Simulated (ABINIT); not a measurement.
## AlAs (F-43m): refractive index against wavelength

The refractive index of AlAs (F-43m) below the direct gap (1.84 eV on the mesh) is read from one computed spectrum, n = √(Re ε).

The structure is cubic, space group F-43m (No. 216). The conventional cell has a = 5.661 Å, b = 5.661 Å, c = 5.661 Å, α = 90.00°, β = 90.00°, γ = 90.00°. As on site c has 4 Al at 2.45 Å as nearest neighbours. Al on site a has 4 As at 2.45 Å as nearest neighbours.

Method: ABINIT 10.8.3, LDA, independent particles, k-mesh 10×10×10, Lorentzian half width 0.04 eV.

Launch of the response step: `optic optic.abi`. The run took 53 s, its band step included, on 4 threads of Intel(R) Xeon(R) Processor @ 2.70GHz (shared host).

```tsv
wavelength (nm)	photon energy E (eV)	n
3000	0.413	3.2473
2000	0.620	3.2682
1550	0.800	?
1310	0.946	3.3219
1064	1.165	3.3757
```

In the single-oscillator model n² − 1 = E₀E_d/(E₀² − E²), so 1/(n² − 1) = E₀/E_d − E²/(E₀E_d) is linear in E².

Working, on the rows shown:

| x = E² (eV²) | y = 1/(n² − 1) |
| --- | --- |
| 0.170801 | 0.104767 |
| 0.384302 | 0.103294 |
| 0.895757 | 0.099651 |
| 1.35784 | 0.0961969 |

Means: x̄ = 0.70218, ȳ = 0.10098. Σ(x − x̄)(y − ȳ) = -0.006141, Σ(x − x̄)² = 0.8508. Slope = -0.006141 / 0.8508 = -0.007219; intercept = ȳ − slope · x̄ = 0.10605. Turned back into n, the line misses the rows shown by at most 0.0011.

Q: What does the fit predict for the withheld row, and how well does it do?

A: At x = 0.63984 the line gives y = 0.10143, that is 3.2953. The run gave 3.2944, so the interpolation is off by 0.00094, 0.7 % of the range in the table.

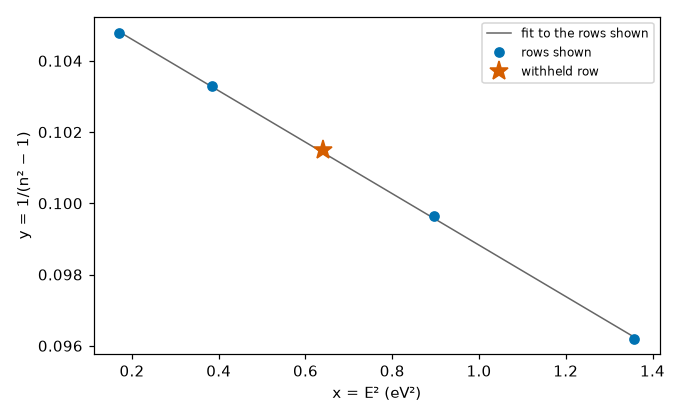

Refitted with all rows, the slope is -0.007222 and the intercept 0.10606. These give E₀ = √(intercept/−slope) = 3.83 eV and E_d = E₀/intercept = 36.1 eV; E₀ is 2.1 times the direct gap. The electronic limit at long wavelengths, without lattice vibrations, is n = √(1 + 1/intercept) = 3.229. Excitons are left out and so are local fields; LDA gaps are as a rule too small. The values come from a sum over the points of one k-mesh and carry its error, which grows as the direct gap shrinks. Spin-orbit coupling is left out.

[Logs are printed without paths, hosts, clocks, repeated set-up lines and the standing remarks that a program may print on its own settings, such as how far it seeks lower states.]
